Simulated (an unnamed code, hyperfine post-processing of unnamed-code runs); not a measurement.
**Hyperfine shifts in Li2MnF5 from spin-polarised DFT**

Wanted: contact shifts and dipolar anisotropies of 7Li and 19F in paramagnetic Li2MnF5 at 330 K.

Method: DFT, PBEsol+U, plane-wave PAW, default files (PAW set soft_2), collinear spin, scalar-relativistic, in the unnamed code.

### 1. Starting point

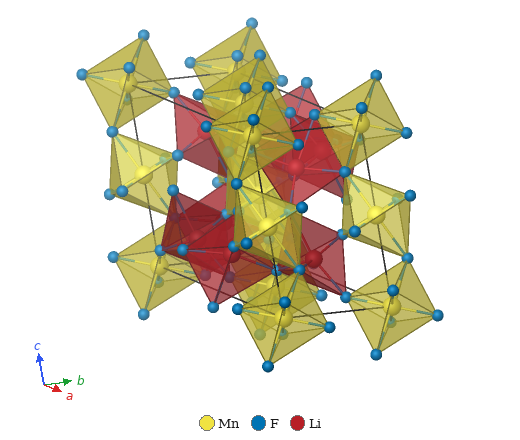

Start, viewed slightly off an axis; manganese yellow, fluorine blue, lithium red. This picture shows the conventional cell, with its axes. Some periodic images of atoms are drawn too.

The cell is an entry of the Crystallography Open Database; it need not be the form that is stable at ambient conditions. The atoms were relaxed beforehand at this level of theory at fixed cell, with all moments parallel.

### 2. Saturated spin state

With all Mn moments parallel, the spin density at each nucleus is that of the fully magnetised paramagnet. A Hubbard U holds the open shell closer to the ion than the plain functional does, which changes how much spin reaches the ligands.

File input.yaml:

```yaml
crystal:
  lattice:
    - [5.008, -2.474, 0.0]
    - [5.008, 2.474, 0.0]
    - [-2.7978474111, 0.0, 6.8593377132]
  atoms:
    - { symbol: Mn, position: [0.0, 0.0, 0.5], spin: 4.0 }
    - { symbol: Mn, position: [0.0, 0.0, 0.0], spin: 4.0 }
    - { symbol: F, position: [0.3971406107, 0.7763435187, 0.4548777422] }
    - { symbol: F, position: [0.2236564813, 0.6028593893, 0.0451222578] }
    - { symbol: F, position: [0.6028593893, 0.2236564813, 0.5451222578] }
    - { symbol: F, position: [0.7763435187, 0.3971406107, 0.9548777422] }
    - { symbol: F, position: [0.0266708873, 0.3306211684, 0.6477016116] }
    - { symbol: F, position: [0.6693788316, 0.9733291127, 0.8522983884] }
    - { symbol: F, position: [0.9733291127, 0.6693788316, 0.3522983884] }
    - { symbol: F, position: [0.3306211684, 0.0266708873, 0.1477016116] }
    - { symbol: F, position: [0.2170855722, 0.7829144278, 0.75] }
    - { symbol: F, position: [0.7829144278, 0.2170855722, 0.25] }
    - { symbol: Li, position: [0.6459686674, 0.6279987337, 0.7471021516] }
    - { symbol: Li, position: [0.3720012663, 0.3540313326, 0.7528978484] }
    - { symbol: Li, position: [0.3540313326, 0.3720012663, 0.2528978484] }
    - { symbol: Li, position: [0.6279987337, 0.6459686674, 0.2471021516] }
magnetization:
  spin_polarized: true
kpoints:
  mp_grid: { grid: [6, 6, 4] }
scf:
  lower_state_search: "off"
  occupations: { method: fermi_dirac, width: 0.02 }
hamiltonian:
  xc: pbesol
  hubbard: [{ species: Mn, l: d, u_eff: 3.9 }]
output:
  efg:
    contact_densities: true
    quadrupole_moments_barn: { Mn: 0.33, Li: -0.0401 }
  forces: false
  write_density: true
  write_potential: true
  elf: true
  volumetric_format: npy
```

Run with:

```bash
$ dft run input.yaml --threads 4 --pin off --max-ram 8192MiB --backend cpu --events-out ev --progress --plain --runs-dir out
```

Numbers of over 12 decimals in the logs are rounded to 6 here.

The log of the run:

```text
[a pick of lines, long numbers rounded; other set-up, energy and force rows are left out]
Functional definition: PBEsol
Crystal: 16 atoms, lattice volume = 169.972 Å³
Basis set: ecut = 420 eV, 3339 PW (Γ)
Symmetry: 4 space group operations
Magnetic group: BNS 15.85 (UNI 92), of the structure as read, at distance tolerance 5.5e-5 Å
k-points: 47 of 144
Functional: x = pbesol(κ = 0.804, μ = 0.123457), c = pbesol(β = 0.046)
SCF iter   1: F=—  HF=-16616.021870 eV  |F-HF|=—  |Δ(HF+E_count)|=         —  Δρ=4.16e-1 (↑1.79e-1 ↓4.16e-1)  dr2=6.17e2  dr2_m=2.58e1  M=2.590 μB ∫|m|=2.626 μB  β_m=0.30  ethr=3.10e-3  ⟨swp⟩=5.7  Hψ=27090  notcnv=0  defer=241
preconditioner: auto → Kerker (q_TF=auto, 2.545 Å⁻¹)  [metal: Δε(μ)=0.001 eV  Ē_g=16.064 eV  σ=0.020 eV  W_gap=0.02  n_scr=48 (ndim 8)  ℏωp=26.7 eV  f_vac=0.014  D(μ)=23.91/eV (n_scr^D=366)]
SCF iter   2: F=—  HF=-16568.836575 eV  |F-HF|=—  |Δ(HF+E_count)|=    4.72e1  Δρ=8.27e-2 (↑8.24e-2 ↓8.27e-2)  dr2=2.22e1  dr2_m=9.09e-1  M=8.000 μB ∫|m|=8.359 μB  β_m=0.30  ethr=3.10e-3  ⟨swp⟩=4.4  Hψ=21696  notcnv=1  defer=845
preconditioner: auto → Resta (q_TF=auto, 2.545 Å⁻¹)  ε∞=3.3  [insulator: Δε(μ)=0.735 eV  Ē_g=17.665 eV  σ=0.020 eV  W_gap=1.00  n_scr=48 (ndim 8)  ℏωp=26.7 eV  f_vac=0.007  D(μ)=0.00/eV (n_scr^D=0)  ε∞_Penn≈3.3]
SCF iter   3: F=—  HF=-16565.165968 eV  |F-HF|=—  |Δ(HF+E_count)|=    3.67e0  Δρ=4.94e-2 (↑4.13e-2 ↓4.94e-2)  dr2=6.09e0  dr2_m=5.67e-1  M=8.000 μB ∫|m|=8.420 μB  β_m=0.30  ethr=3.10e-3  ⟨swp⟩=3.2  Hψ=14851  notcnv=0  defer=998
SCF iter   4: F=—  HF=-16564.786486 eV  |F-HF|=—  |Δ(HF+E_count)|=   3.79e-1  Δρ=2.58e-2 (↑2.08e-2 ↓2.58e-2)  dr2=1.06e0  dr2_m=3.94e-1  M=8.000 μB ∫|m|=8.478 μB  β_m=0.42  ethr=3.10e-3  ⟨swp⟩=3.0  Hψ=14689  notcnv=0  defer=1101
SCF iter   5: F=—  HF=-16565.644736 eV  |F-HF|=—  |Δ(HF+E_count)|=   8.58e-1  Δρ=1.31e-2 (↑9.66e-3 ↓1.31e-2)  dr2=3.13e-1  dr2_m=9.67e-2  M=8.000 μB ∫|m|=8.447 μB  β_m=0.59  ethr=9.49e-4  ⟨swp⟩=3.0  Hψ=14684  notcnv=0  defer=1101
SCF iter   6: F=—  HF=-16566.047942 eV  |F-HF|=—  |Δ(HF+E_count)|=   4.03e-1  Δρ=2.92e-3 (↑2.92e-3 ↓2.10e-3)  dr2=3.43e-2  dr2_m=1.83e-3  M=8.000 μB ∫|m|=8.393 μB  β_m=0.73  ethr=2.79e-4  ⟨swp⟩=3.0  Hψ=12813  notcnv=0  defer=1101
SCF iter   7: F=—  HF=-16566.050054 eV  |F-HF|=—  |Δ(HF+E_count)|=   2.11e-3  Δρ=1.78e-3 (↑1.78e-3 ↓1.52e-3)  dr2=1.15e-2  dr2_m=3.75e-4  M=8.000 μB ∫|m|=8.375 μB  β_m=0.65  ethr=3.06e-5  ⟨swp⟩=2.9  Hψ=11676  notcnv=0  defer=1101
SCF iter   8: F=—  HF=-16566.049191 eV  |F-HF|=—  |Δ(HF+E_count)|=   8.63e-4  Δρ=5.38e-4 (↑3.96e-4 ↓5.38e-4)  dr2=1.38e-3  dr2_m=1.01e-4  M=8.000 μB ∫|m|=8.371 μB  β_m=0.83  ethr=1.03e-5  ⟨swp⟩=2.1  Hψ=10968  notcnv=0  defer=1101
SCF iter   9: F=—  HF=-16566.050547 eV  |F-HF|=—  |Δ(HF+E_count)|=   1.36e-3  Δρ=3.51e-4 (↑3.49e-4 ↓3.51e-4)  dr2=4.20e-4  dr2_m=3.00e-5  M=8.000 μB ∫|m|=8.364 μB  β_m=0.75  ethr=1.23e-6  ⟨swp⟩=2.0  Hψ=10724  notcnv=0  defer=1101
SCF iter  10: F=—  HF=-16566.050626 eV  |F-HF|=—  |Δ(HF+E_count)|=   7.87e-5  Δρ=8.40e-5 (↑8.40e-5 ↓5.16e-5)  dr2=1.36e-5  dr2_m=1.93e-6  M=8.000 μB ∫|m|=8.362 μB  β_m=0.87  ethr=3.75e-7  ⟨swp⟩=2.0  Hψ=10497  notcnv=0  defer=1101
SCF iter  11: F=—  HF=-16566.050776 eV  |F-HF|=—  |Δ(HF+E_count)|=   1.50e-4  Δρ=3.36e-5 (↑3.36e-5 ↓1.95e-5)  dr2=2.40e-6  dr2_m=3.57e-7  M=8.000 μB ∫|m|=8.362 μB  β_m=0.94  ethr=1.21e-8  ⟨swp⟩=2.0  Hψ=10738  notcnv=0  defer=1101
SCF iter  12: F=—  HF=-16566.050778 eV  |F-HF|=—  |Δ(HF+E_count)|=   1.85e-6  Δρ=1.27e-5 (↑1.27e-5 ↓4.03e-6)  dr2=2.27e-7  dr2_m=5.78e-8  M=8.000 μB ∫|m|=8.362 μB  β_m=0.97  ethr=2.14e-9  ⟨swp⟩=2.0  Hψ=11026  notcnv=0  defer=1101
SCF iter  13: F=—  HF=-16566.050779 eV  |F-HF|=—  |Δ(HF+E_count)|=   2.25e-7  Δρ=1.16e-5 (↑1.16e-5 ↓9.16e-6)  dr2=5.06e-7  dr2_m=1.21e-8  M=8.000 μB ∫|m|=8.362 μB  β_m=0.97  ethr=8.93e-11  ⟨swp⟩=11.9  Hψ=35913  notcnv=0
SCF iter  14: F=-16566.050778 eV  HF=-16566.050778 eV  |F-HF|=1.21e-9  |Δ(HF+E_count)|=   1.13e-7  Δρ=1.21e-6 (↑1.21e-6 ↓8.78e-7)  dr2=4.02e-9  dr2_m=4.47e-10  M=8.000 μB ∫|m|=8.362 μB  ethr=8.93e-11  ⟨swp⟩=1.1  Hψ=19033  notcnv=0
SCF 1 converged in 14 iterations: F = -16566.050778 eV  dr2 = 4.02e-9
SCF converged after 14 iterations
Magnetization: 8.0000 μB (60.0000 up, 52.0000 down)
Absolute magnetization: 8.3832 μB (∫|ρ↑−ρ↓|, with the PAW one-centre terms)
Per-site moments (μB) at R_I (Å): [(3.270537, 0.765604), (3.270537, 0.765604), (0.00410318, 0.765604), (0.00410318, 0.765604), (0.00410318, 0.765604), (0.00410318, 0.765604), (0.00278466, 0.770114), (0.00278466, 0.770114), (0.00278466, 0.770114), (0.00278466, 0.770114), (0.084095, 0.824095), (0.084095, 0.824095), (0.000832632, 0.778817), (0.000832632, 0.778817), (0.000832632, 0.778817), (0.000832632, 0.778817)]
Free energy (F): -16566.050778 eV
Fermi energy:    4.130111 eV
--- PAW observables at the nuclei: V_zz in 10²¹ V/m², potentials from the cell's mean, atoms counted from 1 ---
  atom   1  Mn V_zz =    -5.316120   η = 0.1667   by run symmetry: allowed   C_q = -42.4193 MHz
            electrostatic potential = -3021.517989 V   contact ρ = 87587.951572 e/Å³   contact ρ_s (e/Å³): all electrons -3.042697, valence +5.485646
  atom   2  Mn V_zz =    -5.316120   η = 0.1667   by run symmetry: allowed   C_q = -42.4193 MHz
            electrostatic potential = -3021.517989 V   contact ρ = 87587.951572 e/Å³   contact ρ_s (e/Å³): all electrons -3.042697, valence +5.485646
  atom   3  F  V_zz =   +10.137730   η = 0.2581   by run symmetry: allowed
            electrostatic potential = -734.732483 V   contact ρ = 3109.295580 e/Å³   contact ρ_s (e/Å³): all electrons +0.075085, valence +0.088551
  atom   4  F  V_zz =   +10.137730   η = 0.2581   by run symmetry: allowed
            electrostatic potential = -734.732483 V   contact ρ = 3109.295580 e/Å³   contact ρ_s (e/Å³): all electrons +0.075085, valence +0.088551
  atom   5  F  V_zz =   +10.137730   η = 0.2581   by run symmetry: allowed
            electrostatic potential = -734.732483 V   contact ρ = 3109.295580 e/Å³   contact ρ_s (e/Å³): all electrons +0.075085, valence +0.088551
  atom   6  F  V_zz =   +10.137730   η = 0.2581   by run symmetry: allowed
            electrostatic potential = -734.732483 V   contact ρ = 3109.295580 e/Å³   contact ρ_s (e/Å³): all electrons +0.075085, valence +0.088551
  atom   7  F  V_zz =    +9.896214   η = 0.3199   by run symmetry: allowed
            electrostatic potential = -734.695393 V   contact ρ = 3108.864027 e/Å³   contact ρ_s (e/Å³): all electrons +0.064056, valence +0.074199
  atom   8  F  V_zz =    +9.896214   η = 0.3199   by run symmetry: allowed
            electrostatic potential = -734.695393 V   contact ρ = 3108.864027 e/Å³   contact ρ_s (e/Å³): all electrons +0.064056, valence +0.074199
  atom   9  F  V_zz =    +9.896214   η = 0.3199   by run symmetry: allowed
            electrostatic potential = -734.695393 V   contact ρ = 3108.864027 e/Å³   contact ρ_s (e/Å³): all electrons +0.064056, valence +0.074199
  atom  10  F  V_zz =    +9.896214   η = 0.3199   by run symmetry: allowed
            electrostatic potential = -734.695393 V   contact ρ = 3108.864027 e/Å³   contact ρ_s (e/Å³): all electrons +0.064056, valence +0.074199
  atom  11  F  V_zz =    -3.897573   η = 0.7796   by run symmetry: allowed
            electrostatic potential = -735.067539 V   contact ρ = 3108.980254 e/Å³   contact ρ_s (e/Å³): all electrons +0.954380, valence +1.167848
  atom  12  F  V_zz =    -3.897573   η = 0.7796   by run symmetry: allowed
            electrostatic potential = -735.067539 V   contact ρ = 3108.980254 e/Å³   contact ρ_s (e/Å³): all electrons +0.954380, valence +1.167848
  atom  13  Li V_zz =    -0.066718   η = 0.9499   by run symmetry: allowed   C_q = +0.0647 MHz
            electrostatic potential = -166.864320 V   contact ρ = 92.916740 e/Å³   contact ρ_s (e/Å³): all electrons +0.009131, valence +0.009073
  atom  14  Li V_zz =    -0.066718   η = 0.9499   by run symmetry: allowed   C_q = +0.0647 MHz
            electrostatic potential = -166.864320 V   contact ρ = 92.916740 e/Å³   contact ρ_s (e/Å³): all electrons +0.009131, valence +0.009073
  atom  15  Li V_zz =    -0.066718   η = 0.9499   by run symmetry: allowed   C_q = +0.0647 MHz
            electrostatic potential = -166.864320 V   contact ρ = 92.916740 e/Å³   contact ρ_s (e/Å³): all electrons +0.009131, valence +0.009073
  atom  16  Li V_zz =    -0.066718   η = 0.9499   by run symmetry: allowed   C_q = +0.0647 MHz
            electrostatic potential = -166.864320 V   contact ρ = 92.916740 e/Å³   contact ρ_s (e/Å³): all electrons +0.009131, valence +0.009073
--- Band table (eV; the first three rows and the last of 94) ---
  k-point 0 ↑: bands = ["-77.9919", "-77.9918", "-46.9704", "-46.9698", "-46.9416", "-46.9416", "-46.5195", "-46.5151", "-38.8893", "-38.8870", "-38.8704", "-38.8701", "-19.1177", "-18.8416", "-18.5332", "-18.4870", "-18.4752", "-18.4428", "-18.3980", "-18.2911", "-18.2417", "-18.2315", "-2.9972", "-2.9567", "-2.7871", "-2.5431", "-2.5060", "-2.4440", "-2.1036", "-2.0260", "-1.9091", "-1.5601", "-1.5379", "-1.3326",  [...]
  k-point 1 ↑: bands = ["-77.9919", "-77.9918", "-46.9703", "-46.9699", "-46.9416", "-46.9416", "-46.5189", "-46.5158", "-38.8889", "-38.8873", "-38.8704", "-38.8702", "-19.0851", "-18.8950", "-18.5135", "-18.4848", "-18.4780", "-18.4520", "-18.3775", "-18.3051", "-18.2371", "-18.2320", "-2.9656", "-2.9098", "-2.7522", "-2.4940", "-2.4876", "-2.4375", "-2.1288", "-2.0574", "-1.9357", "-1.8128", "-1.5997", "-1.5740",  [...]
  k-point 2 ↑: bands = ["-77.9918", "-77.9918", "-46.9701", "-46.9701", "-46.9416", "-46.9416", "-46.5173", "-46.5173", "-38.8881", "-38.8881", "-38.8703", "-38.8703", "-18.9990", "-18.9990", "-18.4884", "-18.4884", "-18.4722", "-18.4722", "-18.3378", "-18.3378", "-18.2331", "-18.2331", "-2.9068", "-2.9068", "-2.6095", "-2.6095", "-2.3767", "-2.3767", "-2.1254", "-2.1254", "-1.9938", "-1.9938", "-1.7416", "-1.7416",  [...]
  k-point 46 ↓: bands = ["-73.7412", "-73.7412", "-43.0820", "-43.0820", "-43.0055", "-43.0055", "-41.8590", "-41.8590", "-38.8802", "-38.8802", "-38.8736", "-38.8736", "-18.8743", "-18.8743", "-18.5133", "-18.5133", "-18.4041", "-18.4041", "-18.3368", "-18.3368", "-18.0249", "-18.0249", "-1.7997", "-1.7997", "-1.5973", "-1.5973", "-1.3179", "-1.3179", "-1.0289", "-1.0289", "-0.9695", "-0.9695", "-0.7039", "-0.7039", [...]
Occupation matrices written to <dir>
```

Run time: 28 s. Hardware: 4 threads of Arm Neoverse V2, shared host; peak memory 1.3 GiB; 1.8 min of CPU time.

The cell holds 8.00 μB on 2 Mn, so S = 2.00. The contact field is B = (2μ₀/3) μB ρ_s, 7.769 T for 1 e/Å³, and A_iso = γB/(2πS) sums over all ions. The valence part leaves out the polarisation of the shells that the files keep in the core (H has none; for Li and Na most or all inner electrons count as valence):

```
site  atom  atoms in cell                                                                  links to Mn  field (T)  valence part (T)  A_iso (MHz)
  Li    13              4  5 Mn through links of 92 to 98° (3), 106° (1), 127 to 130° (2) and 141° (1)     0.0709            0.0705        0.587
F(1)     3              4                                                     bonded to 1 Mn at 1.86 Å      0.583             0.688         11.7
F(2)     7              4                                                     bonded to 1 Mn at 1.87 Å      0.498             0.576         9.97
F(3)    11              2                                                     bonded to 2 Mn at 2.14 Å       7.41              9.07          149
```

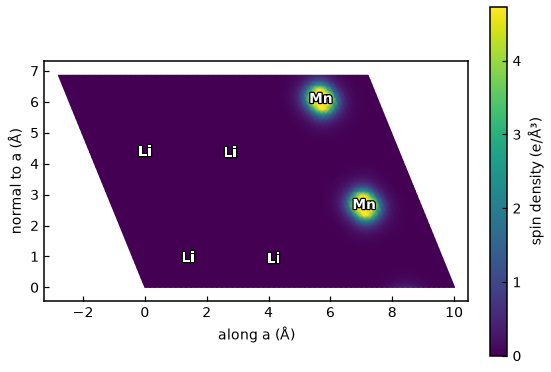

Spin density in the ac plane of the conventional cell at fractional y = 0.000, with atoms of Mn and Li within 0.2 Å of it. The map starts off the cell's origin, so that atoms lie inside it.

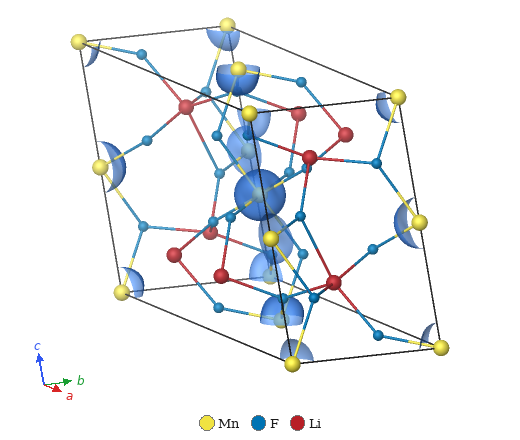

Surface of spin density = 0.56 e/Å³, which holds about 70 % of the integral of its size.

### 3. Reversing single moments

Above the ordering point the moments are not free: their couplings set the Weiss constant, which scales every shift. Reversing one ion measures these couplings, and shows at once how much of each shift that ion sends.

input.yaml, as its differences from that of step 2:

```diff
@@ -6,4 +6,4 @@
   atoms:
-    - { symbol: Mn, position: [0.0, 0.0, 0.5], spin: 4.0 }
-    - { symbol: Mn, position: [0.0, 0.0, 0.0], spin: 4.0 }
+    - { symbol: Mn, position: [0.0, 0.0, 0.5], spin: -3.3 }
+    - { symbol: Mn, position: [0.0, 0.0, 0.0], spin: 3.3 }
     - { symbol: F, position: [0.3971406107, 0.7763435187, 0.4548777422] }
@@ -37,5 +37 @@
   forces: false
-  write_density: true
-  write_potential: true
-  elf: true
-  volumetric_format: npy
```

The log of the run:

```text
[a pick of lines, long numbers rounded; other set-up, energy and force rows are left out]
[...]
atom   1  Mn V_zz =    -5.336727   η = 0.1646   by run symmetry: allowed   C_q = -42.5837 MHz
[...]
atom   2  Mn V_zz =    -5.336844   η = 0.1645   by run symmetry: allowed   C_q = -42.5846 MHz
[...]
atom   3  F  V_zz =   +10.141708   η = 0.2572   by run symmetry: allowed
[...]
atom   4  F  V_zz =   +10.141651   η = 0.2572   by run symmetry: allowed
[...]
atom   5  F  V_zz =   +10.141708   η = 0.2572   by run symmetry: allowed
[...]
atom   6  F  V_zz =   +10.141651   η = 0.2572   by run symmetry: allowed
[...]
atom   7  F  V_zz =    +9.908003   η = 0.3194   by run symmetry: allowed
[...]
atom   8  F  V_zz =    +9.907950   η = 0.3194   by run symmetry: allowed
[...]
atom   9  F  V_zz =    +9.908003   η = 0.3194   by run symmetry: allowed
[...]
atom  10  F  V_zz =    +9.907950   η = 0.3194   by run symmetry: allowed
[...]
atom  11  F  V_zz =    -3.978630   η = 0.8784   by run symmetry: allowed
[...]
atom  12  F  V_zz =    -3.978630   η = 0.8784   by run symmetry: allowed
[...]
atom  13  Li V_zz =    -0.066382   η = 0.9552   by run symmetry: allowed   C_q = +0.0644 MHz
[...]
atom  14  Li V_zz =    -0.066383   η = 0.9551   by run symmetry: allowed   C_q = +0.0644 MHz
[...]
atom  15  Li V_zz =    -0.066382   η = 0.9552   by run symmetry: allowed   C_q = +0.0644 MHz
[...]
atom  16  Li V_zz =    -0.066383   η = 0.9551   by run symmetry: allowed   C_q = +0.0644 MHz
[...]
Occupation matrices written to <dir>
```

Run time: 43 s. Hardware: 4 threads; peak memory 1.8 GiB.

The parallel state has -16566.0508 eV at zero smearing. Each flip reverses one ion with all its periodic images. It gives an energy and, by half the change of the contact field, the share of that set of ions in each shift at 330 K (ppm; atoms of one site can get unlike shares):

```
atom reversed  energy (eV)  change (meV)         Li        F(1)        F(2)   F(3)
          Mn1  -16566.0679         -17.1  106 / 183  384 / 1990  145 / 1880  15100
```

In mean-field theory Θ = ΔE (S + 1) / (6 S k_B): Θ = -50 K. Couplings between an ion and its own images are missing, but in this cell they lie beyond the nearest magnetic neighbours. Θ = 0 is used for the shifts.

### 4. Other levels of theory

Spin transfer to the ligands hangs on how far the functional delocalises the open shell, so other levels show how much the fields depend on it.

Contact fields (T) with all moments parallel; times on 4 threads of Arm Neoverse V2, shared host.

```
              level  moment (μB)  time      Li   F(1)   F(2)  F(3)
PBEsol +U Mn 3.9 eV         8.00  28 s  0.0709  0.583  0.498  7.41
             PBEsol         8.00  20 s  0.0976  0.787  0.683  8.78
  PBEsol +U Mn 5 eV         8.00  21 s  0.0641  0.516  0.430  7.08
```

### 5. From fields to shifts

The shift is δ = B · g μB (S + 1) / (3 k_B (T − Θ)) with g = 2; at 330 K and Θ = 0 K one tesla gives 4071 ppm. The anisotropy is a sum over point dipoles on the Mn ions, scaled alike; on atoms bound to Mn, spin in their own p shell adds an anisotropy that this leaves out.

```
site  nucleus  δ_iso (ppm)  with the calculated Θ  reduced anisotropy (ppm)  asymmetry
  Li      7Li          289                    251                      -624       0.96
F(1)      19F         2370                   2060                      4500       0.12
F(2)      19F         2030                   1760                      4700       0.10
F(3)      19F        30200                  26200                      3560       0.70
```

The reduced anisotropy is δ_zz − δ_iso, with zz the principal value farthest from δ_iso. The Weiss constant adds its own doubt: exchange couplings from semilocal functionals with a U can miss even their sign, and a Θ lower by 100 K would lower every shift by 23 %.

7Li MAS at 11.7 T (193.6 MHz), 40 kHz, 330 K; contact and dipolar shift alone, no orbital or quadrupolar part; lines under 1.5 % of the strongest are left out. NMR lines, with heights relative to the strongest:

```
position (ppm)      label  intensity
        -537.6      Li -4        3.4
        -331.0      Li -3         17
        -124.4      Li -2         44
          82.2      Li -1         94
         288.8  Li centre         89
         495.4      Li +1        100
         702.0      Li +2         43
         908.6      Li +3         16
        1115.2      Li +4        3.2
```

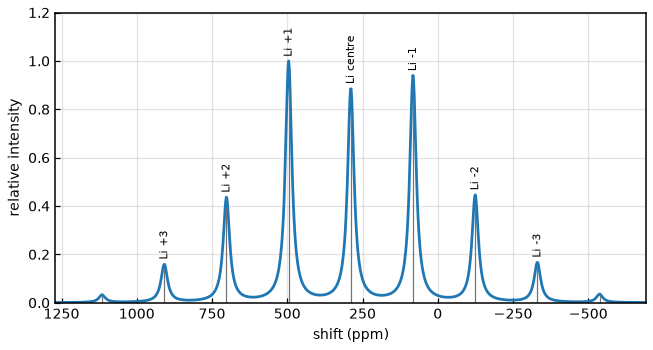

The NMR spectrum, broadened with Lorentzians of width 26 ppm; bars mark the lines.

### 6. What came out

| Item | Value |
| --- | --- |
| spin of Mn | 2.00 |
| Weiss constant, mean field (rough, not used) | -50 K |
| 7Li contact shift at 330 K, Θ = 0 K | 289 ppm |
| 19F contact shift at 330 K, Θ = 0 K | 2370, 2030, 30200 ppm |

What this shows: At 330 K the Mn moments shift 7Li on Li by 289 ppm, 19F on F(1) by 2370 ppm, 19F on F(2) by 2030 ppm and 19F on F(3) by 30200 ppm, scaled with a pure Curie law. No measured Weiss constant is at hand, and the one from single flips is too rough to scale with, so the shifts are given for a pure Curie law; each 30 K of Θ would move them by about 9 %. The calculated Θ of -50 K would multiply them by 0.87. Over the levels shown that keep the moment, the field at Li runs from 0.0641 T (PBEsol +U Mn 5 eV) to 0.0976 T (PBEsol). 2 further runs of this session (trial settings, or flips that did not finish) are not shown. All this holds only well above the ordering temperature and the strongest exchange, neither of which is computed. The orbital (chemical) shift and the pseudocontact shift from g anisotropy are not included. For anions bound to the magnetic ion the point-dipole anisotropy lacks the spin in their own p orbitals, and their lines are broad and relax fast. The dipole sum is for a spherical crystallite; bulk susceptibility, which broadens real lines, and quadrupolar couplings are left out.

[Logs are printed without paths, hosts, clocks, repeated set-up lines and the standing remarks that a program may print on its own settings, such as how far it seeks lower states.]

[Hosts, paths, dates, database ids (printed as entryN), source tags and the programs' standing remarks are cut or masked in the printed files.]
